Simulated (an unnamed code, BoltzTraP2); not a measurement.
# Band extrema and thermoelectric coefficients of BN, part 4 of 6

Aim: where do the bands of BN have their extrema, how heavy are electrons and holes, and what Seebeck coefficient follows?

unnamed code; DFT PBE, scalar-relativistic, plane waves, PAW.

So far, gap on the ground-state mesh (eV): step 2 (a first look on a coarse mesh) 4.41; step 3 (relaxation) 4.39; step 5 (tighter thresholds) 4.36. The relaxed cell has a = 2.512, c = 8.495 Å (conventional setting).

The database entry behind the starting cell differs from later determinations by our own check (about 0.3 % short, minor phase), so it need not match the best structure at ambient conditions.

### 8. Locating the extrema

input.yaml

```yaml
crystal:
  lattice:
    - [2.5121537751, 0.0, 0.0]
    - [-1.2560768875, 2.1755889874, 0.0]
    - [0.0, 0.0, 8.4946721636]
  atoms:
    - { symbol: B, position: [0.3333333333, 0.6666666667, 0.25] }
    - { symbol: B, position: [0.6666666667, 0.3333333333, 0.75] }
    - { symbol: "N", position: [0.3333333333, 0.6666666667, 0.75] }
    - { symbol: "N", position: [0.6666666667, 0.3333333333, 0.25] }
kpoints:
  mp_grid: { grid: [12, 12, 4] }
hamiltonian:
  xc: pbe
scf:
  occupations: { method: gaussian, width: 0.01 }
  n_extra_bands: 10
output:
  eigenvalues: true
  eigenstates:
    kpoints:
      - [0.009312081, 0.49534396, 0.0]
      - [0.015473182, 0.492263409, 0.0]
      - [0.009312081, 0.50067963, 0.0]
      - [0.009312081, 0.49534396, 0.020833333]
      - [0.013668637, 0.49693857, 0.0]
      - [0.013668637, 0.489392793, 0.0]
      - [0.013668637, 0.493165681, 0.014731391]
      - [0.013668637, 0.493165681, -0.014731391]
      - [0.009312081, 0.499116848, 0.014731391]
      - [0.009312081, 0.499116848, -0.014731391]
      - [0.003150979, 0.49842451, 0.0]
      - [0.009312081, 0.490008289, 0.0]
      - [0.009312081, 0.49534396, -0.020833333]
      - [0.004955524, 0.493749349, 0.0]
      - [0.004955524, 0.501295127, 0.0]
      - [0.004955524, 0.497522238, -0.014731391]
      - [0.004955524, 0.497522238, 0.014731391]
      - [0.009312081, 0.491571071, -0.014731391]
      - [0.009312081, 0.491571071, 0.014731391]
checkpoint:
  read: start.run
  write: ck
  compress: false
  write_wavefunctions: false
  write_every: 100000
```

On the command line:

```console
$ dft run input.yaml --threads 2 --pin off --max-ram 5120MiB --backend cpu --events-out ev --progress --plain --runs-dir out
```

Numbers of over 12 decimals in the logs are rounded to 6 here.

Log:

```text
[...]
Crystal: 4 atoms, lattice volume = 46.427 Å³
Basis set: ecut = 420 eV, 899 PW (Γ)
Bands: 18, of which v1, the nominal top of the filled ones, is band 8 counted from 1 (7 counted from 0)
Symmetry: 24 space group operations
[...]
k-points: 57 of 576
[...]
--- Band table (eV; the first three rows and the last of 57) ---
  k-point 0: bands = [... 4 lower, 1.0596, 1.0596, 1.0604, 1.0604, 6.7709, 10.0036, 12.2641, 13.9406, ... 6 higher]
  k-point 1: bands = [... 4 lower, 1.0593, 1.0593, 1.0601, 1.0601, 7.0991, 9.2048, 12.9672, 13.9425, ... 6 higher]
  k-point 2: bands = [... 4 lower, 1.0594, 1.0594, 1.0594, 1.0594, 7.9947, 7.9947, 13.8992, 13.8992, ... 6 higher]
  k-point 56: bands = [... 4 lower, -4.7438, -4.7438, 2.4079, 2.4079, 7.0674, 7.0674, 14.5775, 14.5775, ... 6 higher]
[key lines of the parts left out:]
SCF converged after 2 iterations
Free energy (F): -1084.861185 eV
Fermi energy:    4.589405 eV
```

It took 1.4 s on 2 threads of Arm Neoverse V1, shared host; peak memory 0.3 GiB; 2.6 s of CPU time.

### 9. Effective masses

Central differences along 13 directions give the curvature at each extremum. Two step lengths are used, which the caption names.

input.yaml, the sections that differ from step 8:

```yaml
output:
  eigenvalues: true
  eigenstates:
    kpoints:
      - [0.0, 0.0, 0.0]
      - [0.003198574, -0.001599287, 0.0]
      - [0.0, 0.002770046, 0.0]
      - [0.0, 0.0, 0.010815753]
      - [0.002261733, 0.000827852, 0.0]
      - [0.002261733, -0.003089585, 0.0]
      - [0.002261733, -0.001130867, 0.007647892]
      - [0.002261733, -0.001130867, -0.007647892]
      [... 204 more points cut here ...]
# crystal, kpoints, hamiltonian, scf, checkpoint: as in step 8
```

Log:

```text
[...]
Crystal: 4 atoms, lattice volume = 46.427 Å³
Basis set: ecut = 420 eV, 899 PW (Γ)
Bands: 18, of which v1, the nominal top of the filled ones, is band 8 counted from 1 (7 counted from 0)
Symmetry: 24 space group operations
[...]
k-points: 57 of 576
[...]
SCF iter   2: F=-1084.861185 eV  HF=-1084.861185 eV  |F-HF|=2.05e-9  |Δ(HF+E_count)|=   8.40e-9  Δρ=4.66e-7  dr2=4.73e-11  ethr=1.00e-12  ⟨swp⟩=5.0  Hψ=3311  notcnv=0
SCF 1 converged in 2 iterations: F = -1084.861185 eV  dr2 = 4.73e-11
[...]
SCF converged after 2 iterations
Free energy (F): -1084.861185 eV
[...]
Internal energy: -1084.861185 eV  (E = F + TS)
E sigma→0 (E₀):  -1084.861185 eV
Fermi energy:    4.589405 eV
[...]
--- Band table (eV; the first three rows and the last of 57) ---
  k-point 0: bands = [... 4 lower, 1.0596, 1.0596, 1.0604, 1.0604, 6.7709, 10.0036, 12.2641, 13.9406, ... 6 higher]
  k-point 1: bands = [... 4 lower, 1.0593, 1.0593, 1.0601, 1.0601, 7.0991, 9.2048, 12.9672, 13.9425, ... 6 higher]
  k-point 2: bands = [... 4 lower, 1.0594, 1.0594, 1.0594, 1.0594, 7.9947, 7.9947, 13.8992, 13.8992, ... 6 higher]
  k-point 56: bands = [... 4 lower, -4.7438, -4.7438, 2.4079, 2.4079, 7.0674, 7.0674, 14.5775, 14.5775, ... 6 higher]
```

It took 3.8 s on 2 threads; peak memory 0.31 GiB.

Numbers from this step:

| Property | Result |
| --- | --- |
| gap | 4.363 eV |
| least direct gap at the extrema | 4.660 eV |

Principal masses from central differences at 0.008 and 0.03 1/Å; none where several bands meet, where no mass tensor could be fitted or where the gap at the point is too small for a parabola. Band extrema:

```csv
band,point,k1,k2,k3,valleys in the zone,degeneracy,E - E_VBM (eV),direct gap there (eV),m1 (m_e),m2 (m_e),m3 (m_e),DOS mass of one valley (m_e),conductivity mass (m_e),non-parabolicity (1/eV)
conduction,Γ,0,0,0,1,1,4.363,5.711,0.387,0.897,0.898,0.678,0.624,-
conduction,M,0,0.5,0,3,1,4.601,5.397,0.255,2.54,3.5,1.31,0.652,-
conduction,H,0.3333,0.3333,-0.5,2,2,4.66,4.66,-,-,-,-,-,-
valence,H,0.3333,0.3333,-0.5,2,2,0,4.66,-,-,-,-,-,-
```

Cartesian directions of the cell. Directional masses, by row:

```
      band  point  branch from the edge  offset from the edge (eV)  m along 100 (m_e)  m along 010 (m_e)  m along 001 (m_e)  m along 110 (m_e)  m along 101 (m_e)  m along 011 (m_e)  m along 111 (m_e)
conduction      Γ                     1                          0              0.898              0.898              0.387              0.897              0.541              0.541              0.624
conduction      M                     1                          0               3.36              0.254               2.47              0.478               3.05              0.466              0.649
conduction      H                     1                          0              0.938              0.938               20.8              0.938               2.12               2.12               1.55
conduction      H                     2                          0              0.938              0.938               20.8              0.938               1.52               1.52               1.22
   valence      H                     1                          0              0.642              0.642               24.5              0.642               1.68               1.68               1.16
   valence      H                     2                          0              0.642              0.642               24.5              0.642               1.03               1.03               0.82
```

The band alignment (eV, zero at the valence-band maximum):

```
              energy (eV)
conduction Γ         4.36
conduction M         4.60
conduction H         4.66
conduction H         4.66
   valence H         0.00
   valence H         0.00
```

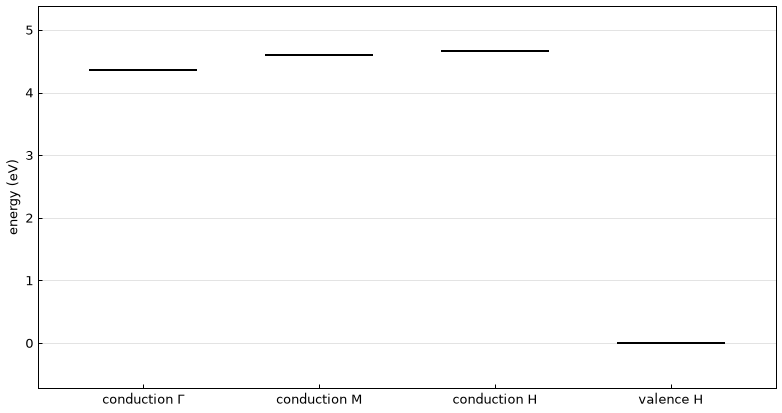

Band alignment.

The refined gap is 4.363 eV, within a few meV of the value on the ground-state mesh.

[end of part 4 of 6]

[Launcher and loader lines and one remark on files are left out of these logs.]

[Logs are printed without paths, hosts, clocks, repeated set-up lines and the standing remarks that a program may print on its own settings, such as how far it seeks lower states.]

[Hosts, paths, dates, database ids (printed as entryN), source tags and the programs' standing remarks are cut or masked in the printed files.]
